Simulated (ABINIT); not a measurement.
# A GW chain in ABINIT: Be3N2 (P6_3/mmc), part 2 of 3

Wanted: ground state, empty states, screening and self-energy for Be3N2 (P6_3/mmc).

ABINIT 10.8.3; LDA and many-body steps on it, plane waves. Known limits of the many-body steps: not at the basis limit; coarse k mesh.

So far. Step 2 (Ground state): The gap is indirect, with the least direct gap 1.29 eV higher.

**3. Bands along the symmetry lines**

Level of this step: DFT, LDA, plane waves, norm-conserving pseudopotentials (ABINIT).

Levels along a band path, at the cheap level, show where the edges lie and whether the meshes to come will hold them.

File run.abi:

```
acell 3*1.0 Angstrom
rprim 
  2.841679226310 0.000000000023 0.000000000000
  -1.420839613175 2.460966399380 0.000000000000
  0.000000000000 0.000000000000 9.746841010000
ntypat 2
znucl 4 7
natom 10
typat 1 1 1 1 1 1 2 2 2 2
xred 
  0.333333333333 0.666666666667 0.078485970000
  0.666666666667 0.333333333333 0.578485970000
  0.666666666667 0.333333333333 0.921514030000
  0.333333333333 0.666666666667 0.421514030000
  0.000000000000 0.000000000000 0.250000000000
  0.000000000000 0.000000000000 0.750000000000
  0.000000000000 0.000000000000 0.000000000000
  0.000000000000 0.000000000000 0.500000000000
  0.333333333333 0.666666666667 0.250000000000
  0.666666666667 0.333333333333 0.750000000000
pp_dirpath "pseudos"
pseudos "Be.upf, N.upf"
ecut 38
iscf -2
irdden 1
kptopt 0
nkpt 39
kpt 
  0.00000000 0.00000000 0.00000000
  0.12500000 0.00000000 0.00000000
  0.25000000 0.00000000 0.00000000
  0.37500000 0.00000000 0.00000000
  0.50000000 0.00000000 0.00000000
  0.45833333 0.08333333 0.00000000
  0.41666666 0.16666666 0.00000000
  0.37500000 0.25000000 0.00000000
  0.33333333 0.33333333 0.00000000
  0.25000000 0.25000000 0.00000000
  0.16666666 0.16666666 0.00000000
  0.08333333 0.08333333 0.00000000
  0.00000000 0.00000000 0.00000000
  0.00000000 0.00000000 0.12500000
  0.00000000 0.00000000 0.25000000
  0.00000000 0.00000000 0.37500000
  0.00000000 0.00000000 0.50000000
  0.12500000 0.00000000 0.50000000
  0.25000000 0.00000000 0.50000000
  0.37500000 0.00000000 0.50000000
  0.50000000 0.00000000 0.50000000
  0.45833333 0.08333333 0.50000000
  0.41666666 0.16666666 0.50000000
  0.37500000 0.25000000 0.50000000
  0.33333333 0.33333333 0.50000000
  0.25000000 0.25000000 0.50000000
  0.16666666 0.16666666 0.50000000
  0.08333333 0.08333333 0.50000000
  0.00000000 0.00000000 0.50000000
  0.50000000 0.00000000 0.50000000
  0.50000000 0.00000000 0.37500000
  0.50000000 0.00000000 0.25000000
  0.50000000 0.00000000 0.12500000
  0.50000000 -0.00000000 0.00000000
  0.33333333 0.33333333 0.50000000
  0.33333333 0.33333333 0.37500000
  0.33333333 0.33333333 0.25000000
  0.33333333 0.33333333 0.12500000
  0.33333333 0.33333333 0.00000000
istwfk *1
nband 36
nbdbuf 9
tolwfr 1e-07
nstep 50
prtwf 0
prtvol 0
indata_prefix "in"
outdata_prefix "out"
tmpdata_prefix "tmp"
```

Run with:

```
$ OMP_NUM_THREADS=1 mpirun -n 8 abinit run.abi > log
```

Numbers of over 12 decimals in the logs are rounded to 6 here.

The program printed:

```text
.Version 10.8.3 of ABINIT. v10.8.2 released Aug 2026.

 Symmetries : space group P6_3/m m c (#194); Bravais hP (primitive hexag.)
[... echo of the input left out ...]
== DATASET  1 ==================================================================
-   mpi_nproc: 8, omp_nthreads: 1 (-1 if OMP is not activated)

--- !DatasetInfo
iteration_state: {dtset: 1, }
dimensions: {natom: 10, nkpt: 39, mband: 36, nsppol: 1, nspinor: 1, nspden: 1, mpw: 5187, }
cutoff_energies: {ecut:  38.0, pawecutdg:  -1.0, }
electrons: {nelect:   4.40000000E+01, charge:   0.00000000E+00, occopt:   1.00000000E+00, tsmear:   1.00000000E-02, }

 Real(R)+Recip(G) space primitive vectors, cartesian coordinates (Bohr,Bohr^-1):
 R(1)=  5.3699955  0.0000000  0.0000000  G(1)=  0.1862199  0.1075141  0.0000000
 R(2)= -2.6849977  4.6505525  0.0000000  G(2)=  0.0000000  0.2150282  0.0000000
 R(3)=  0.0000000  0.0000000 18.4188601  G(3)=  0.0000000  0.0000000  0.0542922
 Unit cell volume ucvol=  4.5998241E+02 bohr^3
 Angles (23,13,12)=  9.00000000E+01  9.00000000E+01  1.20000000E+02 degrees

 getcut: wavevector=  0.0000  0.0000  0.0000  ngfft=  30  30 108
         ecut(hartree)=     38.000   => boxcut(ratio)=   2.01471

--- Pseudopotential description ------------------------------------------------
- Be Generated using ONCVPSP code by D. R. Hamann
-  4.00000   4.00000  180309                  znucl, zion, pspdat
12 -1012 1 -1 1358                            pspcod,pspxc,lmax,lloc,mmax
     nproj     2     2
  pspatm : epsatm=    2.74190561
         --- l  ekb(1:nproj) -->
             0   -6.571987   -2.339039
             1   -2.528806   -0.553493
 pspatm: atomic psp has been read  and splines computed

- N Generated using ONCVPSP code by D. R. Hamann
-  7.00000   5.00000  180309                  znucl, zion, pspdat
12 -1012 1 -1 1058                            pspcod,pspxc,lmax,lloc,mmax
     nproj     2     2
  pspatm : epsatm=    5.30777321
         --- l  ekb(1:nproj) -->
             0    7.408032    0.617798
[...]
pspatm: atomic psp has been read  and splines computed

--------------------------------------------------------------------------------

================================================================================
 prteigrs : about to open file out_EIG
 Non-SCF case, kpt    1 (  0.00000  0.00000  0.00000), residuals and eigenvalues=
  8.47E-08  4.94E-08  7.57E-08  6.08E-08  9.54E-08  9.33E-08  6.20E-08  2.43E-08
  3.45E-08  5.34E-08  1.42E-08  1.86E-08  5.41E-08  1.34E-08  3.41E-08  1.90E-08
  8.44E-08  3.46E-08  4.74E-08  9.89E-09  1.57E-08  2.40E-08  4.68E-08  6.85E-08
[...]
2.47E-05  1.34E-04  2.25E-06  3.87E-04
 -3.3466E+00 -3.3466E+00 -3.3461E+00 -3.3461E+00 -3.3009E+00 -3.3009E+00
 -3.7683E-01 -3.5760E-01 -3.3191E-01 -2.9769E-01 -6.2101E-02  2.2439E-02
  9.0172E-02  1.7315E-01  1.7315E-01  1.8692E-01  1.8692E-01  1.9867E-01
[...]
Non-SCF case, kpt   39 (  0.33333  0.33333  0.00000), residuals and eigenvalues=
[...]
4.4473E-01  5.1445E-01  5.1445E-01  5.2572E-01  6.3060E-01  6.6746E-01
  6.6764E-01  6.9098E-01  6.9185E-01  7.1698E-01  7.1824E-01  7.4449E-01

--- !ResultsGS
iteration_state: {dtset: 1, }
comment   : Summary of ground state results
lattice_vectors:
- [  5.3699955,   0.0000000,   0.0000000, ]
- [ -2.6849977,   4.6505525,   0.0000000, ]
- [  0.0000000,   0.0000000,  18.4188601, ]
lattice_lengths: [   5.37000,    5.37000,   18.41886, ]
lattice_angles: [ 90.000,  90.000, 120.000, ] # degrees, (23, 13, 12)
lattice_volume:   4.5998241E+02
convergence: {deltae:  0.000E+00, res2:  0.000E+00, residm:  9.950E-08, diffor:  0.000E+00, }
etotal    :  -1.24874899E+02
entropy   :   0.00000000E+00
fermie    :   2.16753995E-01
cartesian_stress_tensor: null
pressure_GPa: null
xred      :
- [  3.3333E-01,   6.6667E-01,   7.8486E-02, Be]
- [  6.6667E-01,   3.3333E-01,   5.7849E-01, Be]
- [  6.6667E-01,   3.3333E-01,   9.2151E-01, Be]
- [  3.3333E-01,   6.6667E-01,   4.2151E-01, Be]
- [  0.0000E+00,   0.0000E+00,   2.5000E-01, Be]
- [  0.0000E+00,   0.0000E+00,   7.5000E-01, Be]
- [  0.0000E+00,   0.0000E+00,  -1.3878E-17,  N]
- [  0.0000E+00,   0.0000E+00,   5.0000E-01,  N]
- [  3.3333E-01,   6.6667E-01,   2.5000E-01,  N]
- [  6.6667E-01,   3.3333E-01,   7.5000E-01,  N]
cartesian_forces: null
force_length_stats: {min: null, max: null, mean: null, }

 Integrated electronic density in atomic spheres:
 ------------------------------------------------
 Atom  Sphere_radius  Integrated_density
[...]
================================================================================

 ----iterations are completed or convergence reached----

 Mean square residual over all n,k,spin=   41.905E-09; max=  99.495E-09
 reduced coordinates (array xred) for   10 atoms
[...]
0.333333333333      0.666666666667      0.250000000000
       0.666666666667      0.333333333333      0.750000000000

 cartesian coordinates (angstrom) at end:
[...]
length scales=  1.889726125908  1.889726125908  1.889726125908 bohr
              =  1.000000000000  1.000000000000  1.000000000000 angstroms
 prteigrs : about to open file out_EIG
 Eigenvalues (hartree) for nkpt=  39  k points:
 kpt#   1, nband= 36, wtk=  1.00000, kpt=  0.0000  0.0000  0.0000 (reduced coord)
[...]
kpt#   2, nband= 36, wtk=  1.00000, kpt=  0.1250  0.0000  0.0000 (reduced coord)
[...]
kpt#   3, nband= 36, wtk=  1.00000, kpt=  0.2500  0.0000  0.0000 (reduced coord)
[...]
kpt#  38, nband= 36, wtk=  1.00000, kpt=  0.3333  0.3333  0.1250 (reduced coord)
[...]
0.69128    0.71441    0.71501    0.73602
 kpt#  39, nband= 36, wtk=  1.00000, kpt=  0.3333  0.3333  0.0000 (reduced coord)
[...]
0.06046    0.09278    0.09479    0.10337    0.10337    0.19593    0.40901    0.44473
   0.44473    0.51445    0.51445    0.52572    0.63060    0.66746    0.66764    0.69098
   0.69185    0.71698    0.71824    0.74449

== END DATASET(S) ==============================================================
================================================================================

 -outvars: echo values of variables after computation  --------
            nband          36
             nkpt          39
          spgroup         194
 [... the other variables as echoed above ...]

 Calculation completed.
```

Elapsed: 14 s, on 8 MPI ranks of Arm Neoverse V2, shared host; peak memory 0.63 GiB.

This step gave:

| Item | Value |
| --- | --- |
| gap | 3.291 eV |
| k of the valence top | 0, 0, 0 |
| k of the conduction bottom | 0.5, 0, 0 |
| least direct gap | 4.689 eV |

The gap is 3.291 eV, −0.161 eV from the run before at this level.

The electronic bands at the labelled points (eV, zero at the top of the highest filled band):

```
    point  band 19  band 20  band 21  band 22  band 23  band 24  band 25  band 26
        Γ    -0.49    -0.39     0.00     0.00     6.25     7.18     7.76     8.30
        M    -2.24    -2.05    -1.43    -1.40     3.29     5.10     7.29     7.45
        K    -3.32    -3.09    -3.09    -0.57     5.23     6.20     6.20     8.10
        Γ    -0.49    -0.39     0.00     0.00     6.25     7.18     7.76     8.30
        A    -0.19    -0.19    -0.19    -0.19     6.87     6.87     8.07     8.07
        L    -2.05    -2.05    -1.74    -1.74     4.45     4.45     6.93     6.93
        H    -3.01    -3.01    -1.64    -1.64     5.96     5.96     6.63     6.63
        A    -0.19    -0.19    -0.19    -0.19     6.87     6.87     8.07     8.07
jump to L    -2.05    -2.05    -1.74    -1.74     4.45     4.45     6.93     6.93
        M    -2.24    -2.05    -1.43    -1.40     3.29     5.10     7.29     7.45
jump to H    -3.01    -3.01    -1.64    -1.64     5.96     5.96     6.63     6.63
        K    -3.32    -3.09    -3.09    -0.57     5.23     6.20     6.20     8.10
```

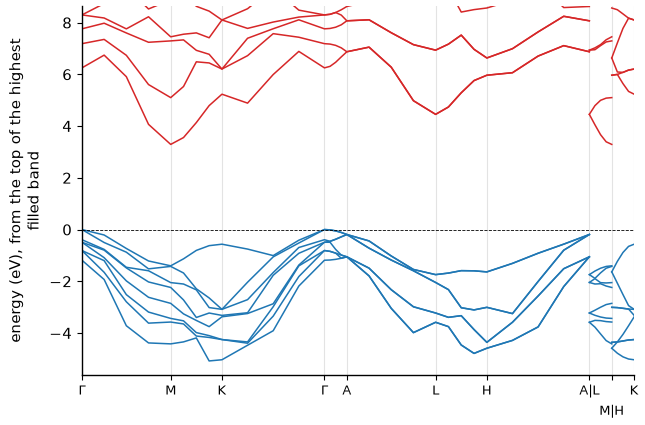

Electronic bands along the path; lines of filled and empty bands in two colours.

**4. Empty states on the mesh, 3×3×1 mesh, 175 bands**

The sums over transitions need many empty states on a uniform mesh; this step solves for them.

File run.abi:

```
acell 3*1.0 Angstrom
rprim 
  2.841679226310 0.000000000023 0.000000000000
  -1.420839613175 2.460966399380 0.000000000000
  0.000000000000 0.000000000000 9.746841010000
ntypat 2
znucl 4 7
natom 10
typat 1 1 1 1 1 1 2 2 2 2
xred 
  0.333333333333 0.666666666667 0.078485970000
  0.666666666667 0.333333333333 0.578485970000
  0.666666666667 0.333333333333 0.921514030000
  0.333333333333 0.666666666667 0.421514030000
  0.000000000000 0.000000000000 0.250000000000
  0.000000000000 0.000000000000 0.750000000000
  0.000000000000 0.000000000000 0.000000000000
  0.000000000000 0.000000000000 0.500000000000
  0.333333333333 0.666666666667 0.250000000000
  0.666666666667 0.333333333333 0.750000000000
pp_dirpath "pseudos"
pseudos "Be.upf, N.upf"
ecut 38
ngkpt 3 3 1
nshiftk 1
shiftk 0 0 0
kptopt 1
chksymbreak 0
irdden 1
istwfk *1
nband 175
prtvol 0
optdriver 6
gwr_task "HDIAGO"
paral_kgb 0
occopt 1
indata_prefix "in"
outdata_prefix "out"
tmpdata_prefix "tmp"
```

The program printed:

```text
[banner, memory and clock lines left out]
.Version 10.8.3 of ABINIT. v10.8.2 released Aug 2026.

 Symmetries : space group P6_3/m m c (#194); Bravais hP (primitive hexag.)
[... echo of the input left out ...]
== DATASET  1 ==================================================================
-   mpi_nproc: 8, omp_nthreads: 1 (-1 if OMP is not activated)

--- !DatasetInfo
iteration_state: {dtset: 1, }
dimensions: {natom: 10, nkpt: 3, mband: 175, nsppol: 1, nspinor: 1, nspden: 1, mpw: 5169, }
cutoff_energies: {ecut:  38.0, pawecutdg:  -1.0, }
electrons: {nelect:   4.40000000E+01, charge:   0.00000000E+00, occopt:   1.00000000E+00, tsmear:   1.00000000E-02, }

.Using double precision arithmetic; gwpc =  8

- Reading GS density from: in_DEN

--- Pseudopotential description ------------------------------------------------
- Be Generated using ONCVPSP code by D. R. Hamann
-  4.00000   4.00000  180309                  znucl, zion, pspdat
12 -1012 1 -1 1358                            pspcod,pspxc,lmax,lloc,mmax
     nproj     2     2
  pspatm : epsatm=    2.74190561
         --- l  ekb(1:nproj) -->
             0   -6.571987   -2.339039
             1   -2.528806   -0.553493
 pspatm: atomic psp has been read  and splines computed

- N Generated using ONCVPSP code by D. R. Hamann
-  7.00000   5.00000  180309                  znucl, zion, pspdat
12 -1012 1 -1 1058                            pspcod,pspxc,lmax,lloc,mmax
     nproj     2     2
  pspatm : epsatm=    5.30777321
         --- l  ekb(1:nproj) -->
             0    7.408032    0.617798
             1   -4.361519   -1.032581
 pspatm: atomic psp has been read  and splines computed

   1.65803117E+03                                ecore*ucvol(ha*bohr**3)

 Total charge density [el/Bohr^3]
)     Maximum=    4.5966E+00  at reduced coord.    0.0000    0.0000    0.7500
)     Minimum=    8.1649E-03  at reduced coord.    0.6667    0.3333    0.1389
   Integrated=    4.4000E+01

 === KS gaps after direct diagonalization ===
 Indirect band gap semiconductor
 Fundamental gap:     4.608 (eV)
   VBM:     5.898 (eV) at k: [ 0.0000E+00,  0.0000E+00,  0.0000E+00]
   CBM:    10.506 (eV) at k: [ 3.3333E-01,  0.0000E+00,  0.0000E+00]
 Direct gap:         5.686 (eV) at k: [ 3.3333E-01,  0.0000E+00,  0.0000E+00]

== END DATASET(S) ==============================================================

 -outvars: echo values of variables after computation  --------
           etotal      0.0000000000E+00
            nband         175
             nkpt           3
          spgroup         194
 [... the other variables as echoed above ...]

 Calculation completed.
```

Run time: 44 s. Hardware: 8 MPI ranks; peak memory 8.2 GiB; 5.9 min of CPU time.

Numbers from this step:

- gap: 4.608 eV
- k of the valence top: 0, 0, 0
- k of the conduction bottom: 0.3333, 0, 0
- least direct gap: 5.686 eV
- k points computed: 3
- lowest point of the top converged band, above the valence top: 83.6120 eV

On this mesh the gap is 4.608 eV. The earlier step found 3.452 eV, so this mesh misses an edge.

**5. Screening, 3×3×1 mesh, 167 bands, screening to 130.6 eV**

The RPA dielectric matrix is built and inverted for each q.

This step: RPA screening on LDA, plane waves, norm-conserving pseudopotentials.

run.abi, as its differences from that of step 4:

```diff
@@ -28,10 +28,11 @@
 chksymbreak 0
-irdden 1
 istwfk *1
-nband 175
-prtvol 0
-optdriver 6
-gwr_task "HDIAGO"
-paral_kgb 0
 occopt 1
+irdwfk 1
+optdriver 3
+nband 167
+ecuteps 4.8
+inclvkb 2
+awtr 1
+symchi 1
 indata_prefix "in"
```

The program printed:

```text
.Version 10.8.3 of ABINIT. v10.8.2 released Aug 2026.

 Symmetries : space group P6_3/m m c (#194); Bravais hP (primitive hexag.)
[... echo of the input left out ...]
== DATASET  1 ==================================================================
-   mpi_nproc: 8, omp_nthreads: 1 (-1 if OMP is not activated)

--- !DatasetInfo
iteration_state: {dtset: 1, }
dimensions: {natom: 10, nkpt: 3, mband: 167, nsppol: 1, nspinor: 1, nspden: 1, mpw: 5169, }
cutoff_energies: {ecut:  38.0, pawecutdg:  -1.0, }
electrons: {nelect:   4.40000000E+01, charge:   0.00000000E+00, occopt:   1.00000000E+00, tsmear:   1.00000000E-02, }

 SCREENING: Calculation of the susceptibility and dielectric matrices

 Based on a program developped by R.W. Godby, V. Olevano, G. Onida, and L. Reining.
 Incorporated in ABINIT by V. Olevano, G.-M. Rignanese, and M. Torrent.
.Using double precision arithmetic ; gwpc =  8

[... cell and pseudopotentials left out ...]
--------------------------------------------------------------------------------

 ==== K-mesh for the wavefunctions ====
 Number of points in the irreducible wedge :     3
[... list of points left out ...]
 Together with 24 symmetry operations and time-reversal symmetry
 yields     9 points in the full Brillouin Zone.

 ==== Q-mesh for the screening function ====
 Number of points in the irreducible wedge :     3
[... list of points left out ...]
 Together with 24 symmetry operations and time-reversal symmetry
 yields     9 points in the full Brillouin Zone.

 setmesh: FFT mesh size selected  =    18x   18x   72
          total number of points  =        23328

 vcoul_init : cutoff-mode = AUXILIARY_FUNCTION
 q-points for optical limit:   1
     1)      0.000010    0.000020    0.000030

- screening: taking advantage of time-reversal symmetry
- Maximum band index for partially occupied states nbvw = 22
- Remaining bands to be divided among processors   nbcw = 145
- Number of bands treated by each node ~18

 Number of electrons calculated from density =   44.0000; Expected =   44.0000
 average of density, n =  0.095656
 r_s =    1.3564
 omega_plasma =   29.8340 [eV]

 calculating chi0 at frequencies [eV] :
  1    0.000000E+00    0.000000E+00
  2    0.000000E+00    2.983399E+01

--------------------------------------------------------------------------------
  q-point number  1        q = ( 0.000000, 0.000000, 0.000000) [r.l.u.]
--------------------------------------------------------------------------------
[... chi0 elements left out ...]
 For q-point:  0.000010 0.000020 0.000030
  dielectric constant =   5.0651
  dielectric constant without local fields =   5.4916

  Average fulfillment of the sum rule on Im[epsilon] for q-point    1 :     79.08  [%]
[... wings left out ...]
  q-point number  2        q = ( 0.333333, 0.000000, 0.000000) [r.l.u.]
--------------------------------------------------------------------------------
[... chi0 elements left out ...]
  Average fulfillment of the sum rule on Im[epsilon] for q-point    2 :     76.98  [%]

 [... 1 further q-points ...]
```

Wall time 9.4 s (8 MPI ranks); peak memory 1.2 GiB; 74 s of CPU time.

This step gave:

```
ε∞ with local fields, on this mesh, along the program's q direction : 5.065
the same without local fields                                       : 5.492
plasma frequency                                                    : 29.83 eV
plane waves in the screening matrix                                 : 241
```

Local fields lower ε∞ by 8 %. On a Γ-centred mesh this coarse the value itself is usually too large, while a short band sum pulls it down.

[end of part 2 of 3]

[Paths, hosts, dates, memory and timing lines, banners, echoed tables and standing remarks are left out of the program output.]

[Logs are printed without paths, hosts, clocks, repeated set-up lines and the standing remarks that a program may print on its own settings, such as how far it seeks lower states.]

[Runs of the session that timed out or met a known fault of the program may be left out.]

[Hosts, paths, dates, database ids (printed as entryN), source tags and the programs' standing remarks are cut or masked in the printed files.]

[G0W0 gaps are taken among the corrected bands and points alone; a level outside them can change the order at an edge.]

[Where the unnamed code stands beside ABINIT at settings called matched, ABINIT's density can come from a denser mesh and the files from another edition; pairs whose starting gaps differed by over 0.03 eV were left out, so agreement reads better than it is.]
